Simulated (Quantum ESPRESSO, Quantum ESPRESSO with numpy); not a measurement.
# What limits the mobility in BAs

Wanted: Fröhlich constants, polaron energies and a first estimate of mobilities in BAs. The cell was relaxed beforehand at this level; its volume lies 4.3 % under that of the starting entry.

Program: Quantum ESPRESSO 7.5. Level of theory: DFT LDA, scalar-relativistic, plane waves, GBRV ultrasoft pseudopotentials. Results are calculated unless marked as measured.

## 1. The structure

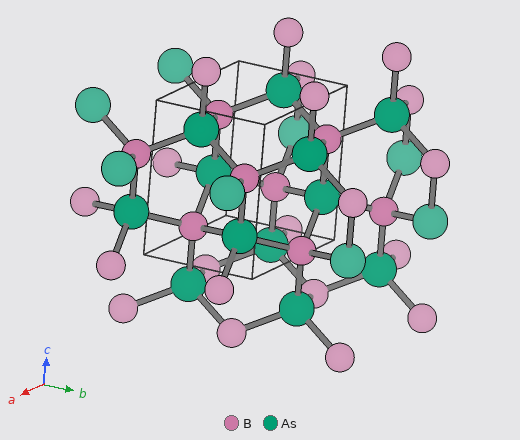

The starting structure, seen from a free direction (boron pink, arsenic teal). 2×2×1 cells are drawn. Some periodic images of atoms are drawn too.

## 2. Ground state

The self-consistent density of the unstrained cell, on which its band runs build.

Input file scf.in:

```
&CONTROL
  calculation = 'scf'
  prefix      = 'x'
  outdir      = './tmp'
  pseudo_dir  = './pseudo'
  tprnfor     = .true.
  tstress     = .true.
/
&SYSTEM
  ibrav       = 0
  nat         = 4
  ntyp        = 2
  ecutwfc     = 40.0
  ecutrho     = 240.0
  occupations = 'fixed'
  nbnd        = 10
/
&ELECTRONS
  conv_thr         = 1.0d-12
  mixing_beta      = 0.7
  electron_maxstep = 100
/
ATOMIC_SPECIES
 B      10.8100  B.upf
 As     74.9216  As.upf
CELL_PARAMETERS angstrom
     3.340624229    0.000000000    0.000000000
    -1.670312115    2.893065447    0.000000000
     0.000000000    0.000000000    5.531452361
ATOMIC_POSITIONS crystal
 B      0.333333333   0.666666667   0.374548370
 B      0.666666667   0.333333333   0.874548370
 As     0.333333333   0.666666667   0.000450630
 As     0.666666667   0.333333333   0.500450630
K_POINTS automatic
 9 9 4 0 0 0
```

Launch:

```console
> OMP_NUM_THREADS=1 mpirun -n 4 pw.x -nk 4 -in scf.in > scf.out
```

What it wrote:

```text
Program PWSCF v.7.5

     This program is part of the open-source Quantum ESPRESSO suite
     for quantum simulation of materials; please cite
         "P. Giannozzi et al., J. Phys.:Condens. Matter 21 395502 (2009);
         "P. Giannozzi et al., J. Phys.:Condens. Matter 29 465901 (2017);
         "P. Giannozzi et al., J. Chem. Phys. 152 154105 (2020);
     in publications or presentations arising from this work. More details at

     Message from routine setup:
[...]
Total force =     0.000001     Total SCF correction =     0.000000

     Computing stress (Cartesian axis) and pressure

          total   stress  (Ry/bohr**3)                   (kbar)     P=       -0.14
  -0.00000099  -0.00000000   0.00000000           -0.15       -0.00        0.00
  -0.00000000  -0.00000099   0.00000000           -0.00       -0.15        0.00
   0.00000000   0.00000000  -0.00000084            0.00        0.00       -0.12

     Writing all to output data dir ./tmp/x.save/ :
     XML data file, charge density, pseudopotentials, collected wavefunctions

   JOB DONE.
[key lines of the parts left out:]
!    total energy              =     -92.38224131 Ry
convergence has been achieved in  18 iterations
```

It took 5.4 s on 4 MPI ranks of Intel Xeon Platinum 8488C (Sapphire Rapids), shared host; peak memory 0.08 GiB; 21 s of CPU time.

Numbers from this step:

* free energy: -1256.9244 eV
* energy per atom: -314.2311 eV
* volume per atom: 13.36 Å³
* pressure: -0.01400 GPa
* gap on the ground-state mesh: 1.083 eV

At this level the gap is 1.08 eV on the k-mesh of the self-consistent run, which can miss the band edges.

## 3. Effective masses

The curvature is taken from levels at small steps around each extremum, in 13 directions and at two step lengths.

Input file bands.in:

```
&CONTROL
  verbosity = 'high'
  calculation = 'bands'
  prefix      = 'x'
  outdir      = './tmp'
  pseudo_dir  = './pseudo'
/
&SYSTEM
  nbnd = 18
  ibrav       = 0
  nat         = 4
  ntyp        = 2
  ecutwfc     = 40.0
  ecutrho     = 240.0
  occupations = 'fixed'
/
&ELECTRONS
  diago_full_acc = .true.
  diago_thr_init = 1.0d-9
  conv_thr         = 1.0d-12
  mixing_beta      = 0.7
  electron_maxstep = 100
/
ATOMIC_SPECIES
 B      10.8100  B.upf
 As     74.9216  As.upf
CELL_PARAMETERS angstrom
     3.340624229    0.000000000    0.000000000
    -1.670312115    2.893065447    0.000000000
     0.000000000    0.000000000    5.531452361
ATOMIC_POSITIONS crystal
 B      0.333333333   0.666666667   0.374548370
 B      0.666666667   0.333333333   0.874548370
 As     0.333333333   0.666666667   0.000450630
 As     0.666666667   0.333333333   0.500450630
K_POINTS crystal
 159
   0.000000000 -0.500000000  0.000000000 1
   0.021267074 -0.510633537  0.000000000 1
   0.000000000 -0.481582173  0.000000000 1
   0.000000000 -0.500000000  0.035214319 1
   0.015038092 -0.494495676  0.000000000 1
   0.015038092 -0.520542416  0.000000000 1
   0.015038092 -0.507519046  0.024900284 1
   0.015038092 -0.507519046 -0.024900284 1
      [... 151 more points cut here ...]
```

Launch:

```console
> OMP_NUM_THREADS=1 mpirun -n 4 pw.x -nk 4 -in bands.in > bands.out
```

What it wrote:

```text
[banner, memory and clock lines left out]
Program PWSCF v.7.5

     Atomic positions and unit cell read from directory:
     ./tmp/x.save/

     Message from routine setup:
     using ibrav=0 with symmetry is DISCOURAGED, use correct ibrav instead

     G-vector sticks info

     bravais-lattice index     =            0
     lattice parameter (alat)  =       6.3129  a.u.
     unit-cell volume          =     360.7627 (a.u.)^3
     number of atoms/cell      =            4
     number of atomic types    =            2
     number of electrons       =        16.00
[...]
-4.1509  -2.8469   0.2289   1.5557   2.5747   4.5088   4.7591   6.7471
[...]
20.1278  21.3457

          k = 0.0000-0.5561 0.0000 (  1553 PWs)   bands (ev):

[...]
20.1193  21.3699

          k = 0.0000-0.5774 0.0213 (  1562 PWs)   bands (ev):

[...]
20.1131  21.3891

     [... levels at further points cut ...]
          k = 0.0092-0.0092-0.0092 (  1525 PWs)   bands (ev):

    -6.9524  -4.1115  -0.2738   6.7342   6.7461   8.4651   8.8585   8.8682
    11.1631  11.5978  11.6064  11.9840  14.1978  14.6404  14.6479  17.6163
    18.7904  18.8157

     XML data file, pseudopotentials, collected wavefunctions
```

The job ended after 14 s (4 MPI ranks; peak memory 0.08 GiB; 55 s of CPU time).

This step gave:

```yaml
gap: 1.043 eV
least_direct_gap_at_the_extrema: 2.275 eV
```

Principal masses from central differences at 0.008 and 0.03 1/Å; none where several bands meet, where no mass tensor could be fitted or where the gap at the point is too small for a parabola; 0.04 and 0.08 1/Å away from Γ, extrapolated to zero step, since the plane-wave count jumps with k. Band extrema:

| band | point | k1 | k2 | k3 | valleys in the zone | degeneracy | E - E_VBM (eV) | direct gap there (eV) | m1 (m_e) | m2 (m_e) | m3 (m_e) | DOS mass of one valley (m_e) | conductivity mass (m_e) | non-parabolicity (1/eV) |
| --- | --- | --- | --- | --- | --- | --- | --- | --- | --- | --- | --- | --- | --- | --- |
| conduction | M | 0 | -0.5 | 0 | 3 | 1 | 1.043 | 3.137 | 0.122 | 1.21 | 1.38 | 0.589 | 0.309 | - |
| conduction | K | 0.3333 | 0.3333 | 0 | 2 | 1 | 1.173 | 5.855 | 0.243 | 0.419 | 0.419 | 0.35 | 0.338 | - |
| valence | Γ | 0 | 0 | 0 | 1 | 2 | 0 | 2.275 | - | - | - | - | - | - |

The refined gap is 1.043 eV, 39 meV under the value on the ground-state mesh, which misses an extremum.

## 4. Deformation potentials

Levels of different cells share no zero. Differences between bands need none; single edges are taken against the potential at the nuclei.

This step: DFT LDA, scalar-relativistic, plane waves, GBRV ultrasoft pseudopotentials (Quantum ESPRESSO with numpy post-processing).

This step gave:

| Property | Result |
| --- | --- |
| modulus for uniform scaling (Voigt) | 148.3 GPa |
| conduction volume potential | 2.081 eV, from the electrostatic potential at the nuclei |
| valence volume potential | 0.977 eV, from the electrostatic potential at the nuclei |
| longitudinal constants | 345.4, 345.4, 391.2 GPa, along x, y and z of the run's Cartesian frame, ions relaxed |
| effective acoustic potentials | 9.12, 3.85 eV, electrons and holes, as the scattering model takes them: the volume part, with a shear part where a uniaxial potential or b and d were obtained; below cubic symmetry the r.m.s. over the strain directions that were run, each counted once |
| bulk modulus | 148.2 GPa |
| volume deformation potential of the gap | 1.104 eV, dE_gap/dlnV |
| pressure coefficient of the gap | -7.1 meV/GPa |

Central differences at +-0.01; hydro per unit volume strain; mean over a degenerate set; potential at the nuclei: smooth potential under a Gaussian of 0.2 Å, mean over atoms; neither reference gives absolute potentials. Deformation, by row:

| strain | band | point | kx (Å⁻¹) | ky (Å⁻¹) | kz (Å⁻¹) | dE/d(strain), from the electrostatic potential at the nuclei (eV) | the same from the deepest semicore band (eV) | lowest branch less the mean (eV) | highest branch less the mean (eV) |
| --- | --- | --- | --- | --- | --- | --- | --- | --- | --- |
| hydro | conduction | M | -0.94 | 0.543 | 0 | 2.081 | - | - | - |
| hydro | conduction | K | -1.254 | 0 | 0 | 5.052 | - | - | - |
| hydro | valence | Γ | 0 | 0 | 0 | 0.977 | - | 0 | 0 |
| xx | conduction | M | -0.94 | 0.543 | 0 | 4.092 | - | - | - |
| xx | conduction | M | 0 | -1.086 | 0 | -13.45 | - | - | - |
| xx | conduction | K | -1.254 | 0 | 0 | 6.693 | - | - | - |
| xx | valence | Γ | 0 | 0 | 0 | 0.011 | - | -4.631 | 4.631 |
| zz | conduction | M | -0.94 | 0.543 | 0 | 9.737 | - | - | - |
| zz | conduction | K | -1.254 | 0 | 0 | 1.809 | - | - | - |
| zz | valence | Γ | 0 | 0 | 0 | 2.857 | - | 0 | 0 |

One per cent more volume, by uniform scaling, moves the gap of 1.04 eV by +11 meV.

## 5. Linear response at Γ

Polar scattering is set by the two dielectric constants and the longitudinal optical modes, which linear response at the zone centre gives.

This step: DFT LDA, scalar-relativistic, plane waves, GBRV ultrasoft pseudopotentials (Quantum ESPRESSO 7.5).

Input file ph.in:

```
phonons
&INPUTPH
  prefix = 'x'
  outdir = './tmp'
  fildyn = 'g.dyn'
  tr2_ph = 1.0d-16
  epsil  = .true.
/
0.000000000 0.000000000 0.000000000
```

scf.in is that of step 2.

Launch:

```console
> OMP_NUM_THREADS=1 mpirun -n 4 ph.x -nk 4 -in ph.in > ph.out
```

What it wrote:

```text
[banner, memory and clock lines left out]
Program PHONON v.7.5

     ./tmp/x.save/

     IMPORTANT: XC functional enforced from input :
     Exchange-correlation= PZ
                           (   1   1   0   0   0   0   0)
     Any further DFT definition will be discarded
     Please, verify this is what you really want

     G-vector sticks info

     Reading collected, re-writing distributed wavefunctions in ./tmp/

     Number and degeneracy of irreps per q-point
       N         xq(1)         xq(2)         xq(3)   N irreps
[...]
**************************************************************************

     Mode symmetry, C_6v (6mm)  point group:

     freq (   1-   1) =         -8.1  [cm-1]   --> A_1             I+R
     freq (   2-   3) =         -5.8  [cm-1]   --> E_1             I+R
     freq (   4-   5) =        132.3  [cm-1]   --> E_2             R
     freq (   6-   6) =        314.4  [cm-1]   --> B_1
     freq (   7-   8) =        674.1  [cm-1]   --> E_2             R
     freq (   9-   9) =        694.6  [cm-1]   --> A_1             I+R
     freq (  10-  11) =        700.6  [cm-1]   --> E_1             I+R
     freq (  12-  12) =        713.1  [cm-1]   --> B_1
```

Run time: 70 s. Hardware: 4 MPI ranks; peak memory 0.23 GiB; 4.7 min of CPU time.

ε∞:

```
9.53 0.00 0.00
0.00 9.53 0.00
0.00 0.00 9.83
```

Born charge (rows field, columns displacement), before the sum rule (e), principal values of the symmetric part by kind of site:

| atom | atoms with these values | low | middle | high | mean |
| --- | --- | --- | --- | --- | --- |
| B1 | 2 | -0.5688 | -0.5688 | -0.5497 | -0.5624 |
| As3 | 2 | 0.5310 | 0.5310 | 0.5733 | 0.5451 |

In full for B1:

```
-0.5688  0.0000  0.0000
 0.0000 -0.5688  0.0000
 0.0000  0.0000 -0.5497
```

Normalised displacements of the dynamical-matrix file; no sum rule. The modes at Γ (shares of kinetic energy by element, %) (negative means imaginary):

| mode | frequency (cm⁻¹) | symmetry | B % | As % |
| --- | --- | --- | --- | --- |
| 1 | -8.1 | A_1 I+R | 13 | 87 |
| 2 | -5.8 | E_1 I+R | 13 | 87 |
| 3 | -5.8 | E_1 I+R | 13 | 87 |
| 4 | 132.3 | E_2 R | 11 | 89 |
| 5 | 132.3 | E_2 R | 11 | 89 |
| 6 | 314.4 | B_1 | 0 | 100 |
| 7 | 674.1 | E_2 R | 89 | 11 |
| 8 | 674.1 | E_2 R | 89 | 11 |
| 9 | 694.6 | A_1 I+R | 87 | 13 |
| 10 | 700.6 | E_1 I+R | 87 | 13 |
| 11 | 700.6 | E_1 I+R | 87 | 13 |
| 12 | 713.1 | B_1 | 100 | 0 |

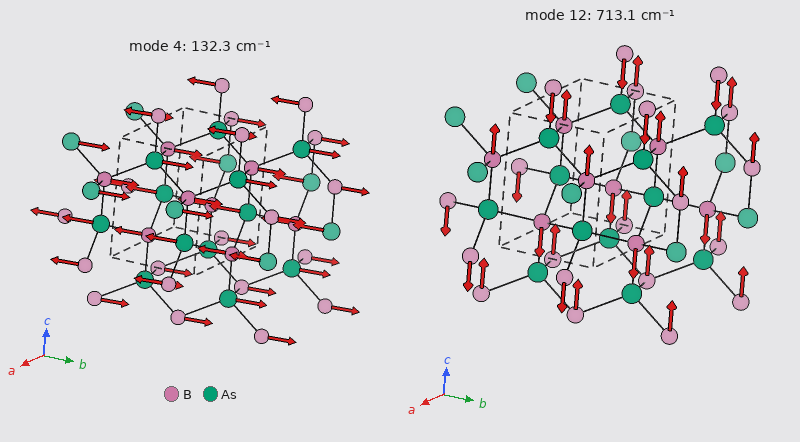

Displacement patterns of modes 4 and 12 at Γ; arrows are exaggerated. 2×2×1 cells are drawn. Some periodic images of atoms are drawn too.

## 6. Modes, infrared intensities and the static constant

The dynamical matrix is diagonalised with the sum rule, and the modes' dipoles give the ionic part of the static constant.

Input file dynmat.in:

```
&INPUT
  fildyn = 'g.dyn'
  asr    = 'simple'
  fileig = 'dynmat.eig'
  lperm  = .true.
/
```

Launch:

```console
> dynmat.x -in dynmat.in > dynmat.out
```

What it wrote:

```text
[banner, memory and clock lines left out]
Program DYNMAT v.7.5

     Reading Dynamical Matrix from file g.dyn
     ...Force constants read
     ...epsilon and Z* read
     A direction for q was not specified:TO-LO splitting will be absent

     Polarizability (A^3 units)
     multiply by 0.257987 for Clausius-Mossotti correction
        36.284564    0.000000    0.000000
         0.000000   36.284564    0.000000
         0.000000    0.000000   37.552028

     IR activities are in (D/A)^2/amu units

# mode   [cm-1]    [THz]      IR
    1     -0.00   -0.0000    0.0000
[...]
freq (    8) =      20.210185 [THz] =     674.139218 [cm-1]
[...]
freq (    9) =      20.826089 [THz] =     694.683541 [cm-1]
[...]
freq (   10) =      21.005899 [THz] =     700.681371 [cm-1]
[...]
freq (   11) =      21.005899 [THz] =     700.681371 [cm-1]
[...]
freq (   12) =      21.381624 [THz] =     713.214205 [cm-1]
[...]
(  0.000000   0.000000     0.000000   0.000000     0.000738   0.000000   )
 (  0.000000   0.000000     0.000000   0.000000    -0.000738   0.000000   )
 **************************************************************************
```

Run time: 0.64 s. Hardware: 1 thread; peak memory 0.23 GiB.

Unit eigenvectors of the mass-weighted matrix after the sum rule; no LO-TO term. Modes at Γ, with each element's share of the kinetic energy:

| mode | frequency (cm⁻¹) | symmetry | B % | As % |
| --- | --- | --- | --- | --- |
| 1 | 0.0 | A_1 I+R | 13 | 87 |
| 2 | 0.0 | E_1 I+R | 13 | 87 |
| 3 | 0.0 | E_1 I+R | 13 | 87 |
| 4 | 132.4 | E_2 R | 11 | 89 |
| 5 | 132.4 | E_2 R | 11 | 89 |
| 6 | 314.5 | B_1 | 0 | 100 |
| 7 | 674.1 | E_2 R | 89 | 11 |
| 8 | 674.1 | E_2 R | 89 | 11 |
| 9 | 694.7 | A_1 I+R | 87 | 13 |
| 10 | 700.7 | E_1 I+R | 87 | 13 |
| 11 | 700.7 | E_1 I+R | 87 | 13 |
| 12 | 713.2 | B_1 | 100 | 0 |

Each mode apart, no LO-TO term. Lines of the infrared spectrum (strongest = 100):

| position (cm⁻¹) | lines merged | label | IR intensity, relative |
| --- | --- | --- | --- |
| 132 | 2 | E_2 R | 0.0 |
| 314 | 1 | B_1 | 0.0 |
| 674 | 2 | E_2 R | 0.0 |
| 695 | 1 | A_1 I+R | 52 |
| 701 | 2 | E_1 I+R | 100 |
| 713 | 1 | B_1 | 0.0 |

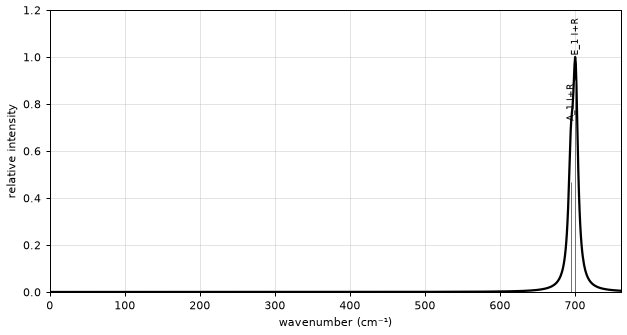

The infrared spectrum, broadened with Lorentzians of width 8 cm⁻¹; bars mark the lines.

ε₀ (ions relaxed, fixed cell):

```
9.65 0.00 0.00
0.00 9.65 0.00
0.00 0.00 9.95
```

## 7. Zone-centre modes with the field of longitudinal waves

Input file dynmat.in:

```
&INPUT
  fildyn = 'g.dyn'
  asr    = 'simple'
  fileig = 'dynmat.eig'
  q(1)   = 1.0
  q(2)   = 0.0
  q(3)   = 0.0
/
```

Launch:

```console
> dynmat.x -in dynmat.in > dynmat.out
```

What it wrote:

```text
[banner, memory and clock lines left out]
Program DYNMAT v.7.5

     Reading Dynamical Matrix from file g.dyn
     ...Force constants read
     ...epsilon and Z* read

     Polarizability (A^3 units)
     multiply by 0.257987 for Clausius-Mossotti correction
        36.284564    0.000000    0.000000
         0.000000   36.284564    0.000000
         0.000000    0.000000   37.552028

     IR activities are in (D/A)^2/amu units

# mode   [cm-1]    [THz]      IR
    1      0.00    0.0000    0.0000
    2      0.00    0.0000    0.0000
    3      0.00    0.0000    0.0000
[...]
freq (    8) =      20.210185 [THz] =     674.139218 [cm-1]
[...]
freq (    9) =      20.826089 [THz] =     694.683541 [cm-1]
[...]
freq (   10) =      21.005899 [THz] =     700.681371 [cm-1]
[...]
freq (   11) =      21.137752 [THz] =     705.079499 [cm-1]
[...]
freq (   12) =      21.381624 [THz] =     713.214205 [cm-1]
[...]
( -0.000000   0.000000    -0.000000   0.000000    -0.000738   0.000000   )
 ( -0.000000   0.000000    -0.000000   0.000000     0.000738   0.000000   )
 **************************************************************************
```

The job ended after 0.63 s (1 thread; peak memory 0.23 GiB).

## 8. Zone-centre modes with the field of longitudinal waves

Input file dynmat.in:

```
&INPUT
  fildyn = 'g.dyn'
  asr    = 'simple'
  fileig = 'dynmat.eig'
  q(1)   = 0.0
  q(2)   = 0.0
  q(3)   = 1.0
/
```

Launch:

```console
> dynmat.x -in dynmat.in > dynmat.out
```

What it wrote:

```text
[banner, memory and clock lines left out]
Program DYNMAT v.7.5

     Reading Dynamical Matrix from file g.dyn
     ...Force constants read
     ...epsilon and Z* read

     Polarizability (A^3 units)
     multiply by 0.257987 for Clausius-Mossotti correction
        36.284564    0.000000    0.000000
         0.000000   36.284564    0.000000
         0.000000    0.000000   37.552028

     IR activities are in (D/A)^2/amu units

# mode   [cm-1]    [THz]      IR
    1     -0.00   -0.0000    0.0000
    2      0.00    0.0000    0.0000
    3      0.00    0.0000    0.0000
[...]
freq (    8) =      20.210185 [THz] =     674.139218 [cm-1]
[...]
freq (    9) =      20.960541 [THz] =     699.168385 [cm-1]
[...]
freq (   10) =      21.005899 [THz] =     700.681371 [cm-1]
[...]
freq (   11) =      21.005899 [THz] =     700.681371 [cm-1]
[...]
freq (   12) =      21.381624 [THz] =     713.214205 [cm-1]
[...]
( -0.000000   0.000000    -0.000000   0.000000    -0.000738   0.000000   )
 ( -0.000000   0.000000    -0.000000   0.000000     0.000738   0.000000   )
 **************************************************************************
```

Elapsed: 0.63 s, on 1 thread; peak memory 0.23 GiB.

[end of part 1 of 2]

[Launcher and loader lines and one remark on files are left out of these logs.]

[Logs are printed without paths, hosts, clocks, repeated set-up lines and the standing remarks that a program may print on its own settings, such as how far it seeks lower states.]

[Hosts, paths, dates, database ids (printed as entryN), source tags and the programs' standing remarks are cut or masked in the printed files.]
